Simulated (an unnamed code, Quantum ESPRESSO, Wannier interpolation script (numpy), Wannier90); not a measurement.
# AlFe: anomalous Hall and Nernst conductivities from Wannier functions, part 2 of 2

How large a transverse current does the Berry curvature of AlFe drive, and how does it follow the filling?

Quantum ESPRESSO and Wannier90; PBE, plane waves, spinors with spin–orbit coupling; Wannier interpolation.

So far. Step 2 (SCF on spinors): The largest moment ends at 0.89 μB, far under the largest typed one.

### Step 7. Hall conductivity by postw90

Level of this step: PBE plane-wave DFT on spinors with spin-orbit coupling, PseudoDojo norm-conserving fully relativistic potentials; Wannier interpolation, rigid bands, intrinsic parts; majority spin along the axis (Wannier90).

postw90 sums the same curvature point by point at zero temperature, here on a coarse mesh as a check of size and sign.

w.win

```
(the same file with)
berry = true
berry_task = ahc
berry_kmesh = 15 15 15
berry_curv_adpt_kmesh = 3
berry_curv_adpt_kmesh_thresh = 50
fermi_energy_min = 12.5958
fermi_energy_max = 14.5958
fermi_energy_step = 0.1
```

Command:

```
> OMP_NUM_THREADS=1 mpirun -n 2 postw90.x w > ahc.out
```

The log of the run:

```text
[excerpt: banners, tables of k-points and intermediate centres left out]
                                    SYSTEM
                                    ------
                              Lattice Vectors (Ang)
                    a_1     2.910000   0.000000   0.000000
                    a_2     0.000000   2.910000   0.000000
                    a_3     0.000000   0.000000   2.910000
                   Unit Cell Volume:      24.64217  (Ang^3)
                        Reciprocal-Space Vectors (Ang^-1)
                    b_1     2.159170   0.000000   0.000000
                    b_2     0.000000   2.159170   0.000000
                    b_3     0.000000   0.000000   2.159170
 *----------------------------------------------------------------------------*
 |   Site       Fractional Coordinate          Cartesian Coordinate (Ang)     |
 +----------------------------------------------------------------------------+
 | al   1   0.00000   0.00000   0.00000   |    0.00000   0.00000   0.00000    |
 | fe   1   0.50000   0.50000   0.50000   |    1.45500   1.45500   1.45500    |
 *----------------------------------------------------------------------------*
 *-------------------------------- POSTW90 -----------------------------------*
 |  Number of Wannier Functions               :                26             |
 |  Number of electrons per state             :                 1             |
 |  Scissor shift applied to conduction bands :             0.000             |
 |  Number of valence bands                   :       not defined             |
 |  Fermi energy     :      21 steps from   12.596 to   14.596 eV             |
 |  Output verbosity (1=low, 5=high)          :                 1             |
 |  Timing Level (1=low, 5=high)              :                 1             |
[... cut ...]
 ==========    -0.0000    -0.0000  -136.0934
 Fermi energy (ev):   13.5958
  Points triggering refinement:    0( 0.00%)
 AHC (S/cm)       x          y          z
 ==========    -0.0000    -0.0000    -8.0700
 Fermi energy (ev):   13.6958
  Points triggering refinement:    8( 0.24%)
 AHC (S/cm)       x          y          z
 ==========     0.0000     0.0000    31.3910
 Fermi energy (ev):   13.7958
  Points triggering refinement:    8( 0.24%)
 AHC (S/cm)       x          y          z
 ==========    -0.0000    -0.0000   300.8694
 Fermi energy (ev):   13.8958
  Points triggering refinement:   16( 0.47%)
 AHC (S/cm)       x          y          z
 ==========    -0.0000    -0.0000   112.2141
 Fermi energy (ev):   13.9958
  Points triggering refinement:   24( 0.71%)
 AHC (S/cm)       x          y          z
 ==========     0.0000     0.0000   118.0266
 Fermi energy (ev):   14.0958
  Points triggering refinement:   16( 0.47%)
 AHC (S/cm)       x          y          z
 ==========    -0.0000     0.0000    11.1156
 Fermi energy (ev):   14.1958
  Points triggering refinement:    0( 0.00%)
 AHC (S/cm)       x          y          z
 ==========    -0.0000     0.0000    34.9735
 Fermi energy (ev):   14.2958
  Points triggering refinement:    0( 0.00%)
 AHC (S/cm)       x          y          z
 ==========    -0.0000     0.0000    33.2488
 Fermi energy (ev):   14.3958
  Points triggering refinement:   24( 0.71%)
 AHC (S/cm)       x          y          z
 ==========     0.0000     0.0000    12.0952
 Fermi energy (ev):   14.4958
  Points triggering refinement:   24( 0.71%)
 AHC (S/cm)       x          y          z
 ==========     0.0000     0.0000    23.7681
 Fermi energy (ev):   14.5958
  Points triggering refinement:    0( 0.00%)
 AHC (S/cm)       x          y          z
 ==========     0.0000     0.0000    23.0729
 *===========================================================================*
 *===========================================================================*
 All done: postw90 exiting
```

T = 0 K, mesh [15, 15, 15]. Table of anomalous Hall conductivity, xy by shift of the Fermi energy, zero at the Fermi energy typed for the model:

| shift of the Fermi energy (eV) | anomalous Hall conductivity, xy (S/cm) |
| --- | --- |
| -1.000 | 4.4 |
| -0.900 | -255 |
| -0.800 | -469 |
| -0.700 | -530 |
| -0.600 | -1270 |
| -0.500 | -1096 |
| -0.400 | -880 |
| -0.300 | -138 |
| -0.200 | -358 |
| -0.100 | -136 |
| 0.000 | -8.1 |
| 0.100 | 31.4 |
| 0.200 | 301 |
| 0.300 | 112 |
| 0.400 | 118 |
| 0.500 | 11.1 |
| 0.600 | 35 |
| 0.700 | 33.2 |
| 0.800 | 12.1 |
| 0.900 | 23.8 |
| 1.000 | 23.1 |

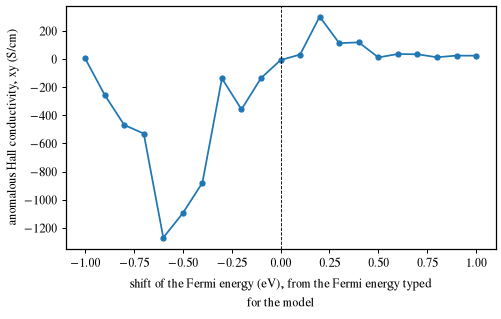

Anomalous Hall conductivity, xy against shift of the Fermi energy.

The scan is centred on the Fermi energy typed for the model. At zero temperature and on this coarse mesh it is a rough check.

### Step 8. Interpolation on dense meshes

Now the model is summed over the zone. Several meshes show the convergence; the finer ones use the symmetry of the state to skip equivalent points.

A script takes Wannier90's subspace and gauge as they are, with no iterations of its own, and reads the exact spin matrices. Pairs of states closer than 0.02 eV are damped in the spin and orbital sums (the key broadening serves the optics alone). Meshes are rounded to multiples of the Wannier mesh, and the results are averaged over the point group, which imposes its zeros and equalities. Vectors are given as (σ_yz, σ_zx, σ_xy). The axis is that of the majority spin, which the programs print as a positive magnetization (up less down electrons); the magnetic moment of electrons points against their spin, so papers that count along it give the other sign.

berry.in

```
seed = w
model = wannier90
reduce_mesh = true
fermi_energy = 13.59576
temperature = 200
threads = 2
electrons = 11
moments = 0.000 0.000 -0.045  0.000 0.000 0.892
meshes = 25 25 25  60 60 60  85 85 85
outer_window = 3.03 52.07
frozen_window = 3.03 16.6
broadening = 0.1
plane = -0.0 -0.5 -0.5  0 1 0  0 0 1
plane_points = 61
node_window = 0.2
node_mesh = 14
```

Command:

```
> python berry.py berry.in
```

The log of the run:

```text
Wannier interpolation of Berry-phase quantities

 bands 54, functions 26, k-points 125 (5 5 5), neighbours 6
 states in the outer window: 46 to 53; frozen: 12 to 14
 subspace: Omega_I = 18.4600 A^2 [...]; least singular value of the projections 3.34e-01; [...]; share on the trial orbitals 0.9740
 total spread 32.1040 A^2
   n      centre (A)                     spread (A^2)
   1    0.0000    0.0000    0.0000     1.4919
   2    0.0000    0.0000    0.0000     1.4873
   3    0.0000    0.0000    0.0000     1.4873
   4    0.0000    0.0000    0.0000     1.4664
   5    0.0000    0.0000    0.0000     1.4873
   6    0.0000    0.0000    0.0000     1.4663
[...]
sums are averaged over 16 operations of the point group (8 with time reversal)
 Fermi level of the model for 11 electrons at 200 K: 13.5725 eV (-23 meV from the typed one)
 model ready after 11 s

 anomalous Hall conductivity at the Fermi level (S/cm)
   mesh            T = 0: yz          zx          xy    |  T: yz          zx          xy       seconds   points summed
   25   25   25          0.0         0.0       301.3  |         0.0         0.0       266.3      10.8     15625
   60   60   60          0.0         0.0       500.0  |         0.0         0.0       305.6      16.6     24500
   85   85   85          0.0         0.0       298.8  |         0.0         0.0       295.3      32.7     50625
 mesh 25 25 25: spin Hall z:xy x:yz y:zx      68.7     383.4     363.9; orbital    1552.9    1908.3    2086.2; Nernst   0.000   0.000  -1.564
 mesh 60 60 60: spin Hall z:xy x:yz y:zx     126.4     286.1     267.6; orbital    1644.7    1848.4    1927.3; Nernst   0.000   0.000  -1.214
 mesh 85 85 85: spin Hall z:xy x:yz y:zx     133.6     314.9     289.7; orbital    1631.0    1889.4    1984.4; Nernst   0.000   0.000  -1.160
 largest part removed by the averaging on the shifted mesh 25 25 25 (noise of model and mesh): ahc 23, shc 140, ohc 322

 at the Fermi level, T = 200 K: states below 10.999, density of states 2.341 /eV a cell
 anomalous Nernst conductivity yz zx xy (A/(m K)):     0.000     0.000    -1.160
 plasma energies xx yy zz (eV):    5.260    5.260    5.260
 spin moment of the model (muB):    0.000    0.000    0.797
 orbital moment about the atoms (muB):   0.0000   0.0000   0.0576
 spin Hall conductivity ((hbar/e) S/cm); rows current, columns field
   x         0.0        0.0        0.0
             0.0        0.0      314.9
             0.0     -289.7        0.0
   y         0.0        0.0     -314.9
             0.0        0.0        0.0
           289.7        0.0        0.0
   z         0.0      133.6        0.0
          -133.6        0.0        0.0
             0.0        0.0        0.0
 orbital (atom-centred) Hall conductivity ((hbar/e) S/cm); rows current, columns field
   x         0.0        0.0        0.0
             0.0        0.0     1889.4
             0.0    -1984.4        0.0
   y         0.0        0.0    -1889.4
             0.0        0.0        0.0
          1984.4        0.0        0.0
   z         0.0     1631.0        0.0
         -1631.0        0.0        0.0
             0.0        0.0        0.0
[...]
curvature map on 61 x 61 points: largest |Omega| x y z (A^2)        0.0       12.5       11.7

 touching points of neighbouring bands within 0.2 eV: 40 found (5 s; the search isn't exhaustive)
    k (fractional)              lower band  E-EF (eV)  Chern number
  -0.5000  -0.5000  -0.4976        7       0.169 line or unresolved
  -0.1908   0.0119   0.0000       10       0.083 line or unresolved
   0.0119  -0.1908   0.0000       10       0.083 line or unresolved
   0.0122   0.2402   0.0000       10      -0.078 line or unresolved
   0.2402   0.0122   0.0000       10      -0.078 line or unresolved
   0.3607  -0.3607   0.3644       11       0.057       -1
  -0.3607   0.3607   0.3644       11       0.057       -1
   0.1706   0.1706   0.1718       11      -0.124 line or unresolved
  -0.5000   0.5000   0.4976        7       0.169 line or unresolved
  -0.1706  -0.1706  -0.1718       11      -0.124 line or unresolved
  -0.4842  -0.4842  -0.1418       11       0.177 line or unresolved
  -0.3562  -0.3562  -0.4212       10       0.039       -1
   0.3602   0.4876   0.3603        9       0.051 line or unresolved
   0.4876   0.3602   0.3603        9       0.051 line or unresolved
  -0.4644   0.3654  -0.5000        8       0.128 line or unresolved
   0.3654  -0.4644  -0.5000        8       0.128 line or unresolved
   0.5000   0.5000   0.3701        8       0.177 line or unresolved
  -0.3607  -0.3607  -0.3644       11       0.057       +1
   0.2735  -0.0141   0.0000       10      -0.182 line or unresolved
  -0.0141   0.2735   0.0000       10      -0.182 line or unresolved
  -0.3698   0.3698   0.3660       10       0.082       +1
   0.3698  -0.3698   0.3660       10       0.082       +1
   0.3562   0.3562  -0.4212       10       0.039       -1
   0.3607   0.3607   0.3644       11       0.057       -1
   0.3698   0.3698   0.3660       10       0.082       +1
  -0.3450   0.4213  -0.5000        8      -0.081 line or unresolved
   0.4213  -0.3450  -0.5000        8      -0.081 line or unresolved
  -0.4876  -0.3602  -0.3603        9       0.051 line or unresolved
  -0.3602  -0.4876  -0.3603        9       0.051 line or unresolved
   0.0128   0.1668   0.0000       10       0.159 line or unresolved
   0.1669   0.0128   0.0000       10       0.159 line or unresolved
  -0.3441  -0.4201  -0.5000        8      -0.090 line or unresolved
  -0.4201  -0.3441  -0.5000        8      -0.090 line or unresolved
  -0.1276  -0.2742   0.5000       11      -0.114 line or unresolved
  -0.2742  -0.1276  -0.5000       11      -0.114 line or unresolved
   0.5000  -0.5000  -0.3701        8       0.177 line or unresolved
  -0.0766  -0.5000  -0.4354       11      -0.136 line or unresolved
  -0.5000  -0.0766  -0.4354       11      -0.136 line or unresolved
   0.1549   0.2314   0.5000       11      -0.099 line or unresolved
   0.2314   0.1549   0.5000       11      -0.099 line or unresolved

 done after 81 s
```

It took 81 s on 2 threads; peak memory 0.4 GiB.

The model could not be held against a path, so its sums are not taken as properties.

Numbers from this step:

- least singular value of the projections: 0.3341

### Step 9. Spin Hall conductivity by postw90

postw90 gives one component by its own formula, as a check of size and sign.

w.win

```
(the same file with)
berry = true
berry_task = shc
shc_method = qiao
berry_kmesh = 20 20 20
shc_alpha = 1
shc_beta = 2
shc_gamma = 3
kubo_adpt_smr = false
kubo_smr_fixed_en_width = 0.02
fermi_energy_min = 12.5958
fermi_energy_max = 14.5958
fermi_energy_step = 0.1
```

Command:

```
> OMP_NUM_THREADS=1 mpirun -n 2 postw90.x w > shc.out
```

The log of the run:

```text
[excerpt: banners, tables of k-points and intermediate centres left out]
                                    SYSTEM
                                    ------
                              Lattice Vectors (Ang)
                    a_1     2.910000   0.000000   0.000000
                    a_2     0.000000   2.910000   0.000000
                    a_3     0.000000   0.000000   2.910000
                   Unit Cell Volume:      24.64217  (Ang^3)
                        Reciprocal-Space Vectors (Ang^-1)
                    b_1     2.159170   0.000000   0.000000
                    b_2     0.000000   2.159170   0.000000
                    b_3     0.000000   0.000000   2.159170
 *----------------------------------------------------------------------------*
 |   Site       Fractional Coordinate          Cartesian Coordinate (Ang)     |
 +----------------------------------------------------------------------------+
 | al   1   0.00000   0.00000   0.00000   |    0.00000   0.00000   0.00000    |
 | fe   1   0.50000   0.50000   0.50000   |    1.45500   1.45500   1.45500    |
 *----------------------------------------------------------------------------*
 *-------------------------------- POSTW90 -----------------------------------*
 |  Number of Wannier Functions               :                26             |
 |  Number of electrons per state             :                 1             |
 |  Scissor shift applied to conduction bands :             0.000             |
 |  Number of valence bands                   :       not defined             |
 |  Fermi energy     :      21 steps from   12.596 to   14.596 eV             |
 |  Output verbosity (1=low, 5=high)          :                 1             |
 |  Timing Level (1=low, 5=high)              :                 1             |
[... cut ...]
 +----------------------------------------------------------------------------+
 | Completeness relation is fully satisfied [Eq. (B1), PRB 56, 12847 (1997)]  |
 +----------------------------------------------------------------------------+
 |                  b_k Vectors (Ang^-1) and Weights (Ang^2)                  |
 |                  ----------------------------------------                  |
 |            No.         b_k(x)      b_k(y)      b_k(z)        w_b           |
 |            ---        --------------------------------     --------        |
 +----------------------------------------------------------------------------+
 |                           b_k Directions (Ang^-1)                          |
 |                           -----------------------                          |
 |            No.           x           y           z                         |
 |            ---        --------------------------------                     |
 +----------------------------------------------------------------------------+
 Reading restart information from file w.chk :
 written on   at 21:01:10 ... done
 Reading overlaps from w.mmn in get_AA_R
 Reading spin matrices from w.spn in get_SS_R : Created
 Reading spin matrices from w.spn in get_SHC_R : Created
 Reading overlaps from w.mmn in get_SHC_R
 Properties calculated in module  b e r r y
   * Spin Hall Conductivity
     Qiao's SHC (Phys.Rev.B 98.214402)
     Fermi energy scan
 Calculation started
   k-points       wall      diff
 Interpolation grid: 20 20 20
 Using fixed smearing
       fixed smearing width    0.020 eV
 Output data files related to Spin Hall conductivity:
   * w-shc-fermiscan.dat
 All done: postw90 exiting
```

T = 0 K, mesh [20, 20, 20]. Spin Hall conductivity, z:xy against shift of the Fermi energy, zero at the Fermi energy typed for the model:

| shift of the Fermi energy (eV) | spin Hall conductivity, z:xy ((hbar/e) S/cm) |
| --- | --- |
| -1.000 | -330 |
| -0.900 | 1.9 |
| -0.800 | 181 |
| -0.700 | 480 |
| -0.600 | -318 |
| -0.500 | -349 |
| -0.400 | -1153 |
| -0.300 | -142 |
| -0.200 | -121 |
| -0.100 | 262 |
| 0.000 | -1180 |
| 0.100 | 323 |
| 0.200 | 461 |
| 0.300 | 59.3 |
| 0.400 | 160 |
| 0.500 | -12 |
| 0.600 | -85.5 |
| 0.700 | 84.5 |
| 0.800 | 37.9 |
| 0.900 | 1088 |
| 1.000 | 41.6 |

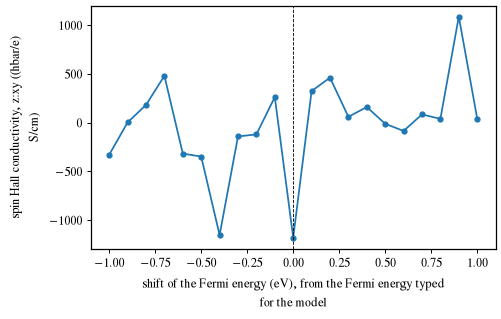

Spin Hall conductivity, z:xy against shift of the Fermi energy.

The scan is centred on the Fermi energy typed for the model. At zero temperature and on this coarse mesh it is a rough check.

### Step 10. Outcome

| Quantity | Value |
| --- | --- |
| Hall conductivities | none obtained |

No Hall value is taken from this chain: the model could not be checked on a path, as told above.

[Logs and program files are shortened in this print: banners, set-up blocks, solver, clock and traceback lines can be left out without a mark of their own.]

[Logs are printed without paths, hosts, clocks, repeated set-up lines and the standing remarks that a program may print on its own settings, such as how far it seeks lower states.]

[Hosts, paths, dates, database ids (printed as entryN), source tags and the programs' standing remarks are cut or masked in the printed files.]

[Where a cell is said to come from a database of computed structures, the database is the Materials Project.]

[Lattice constants of own cells that a recipe calls measured were typed without a cited source.]

[This study's Quantum ESPRESSO runs used version 7.5.]
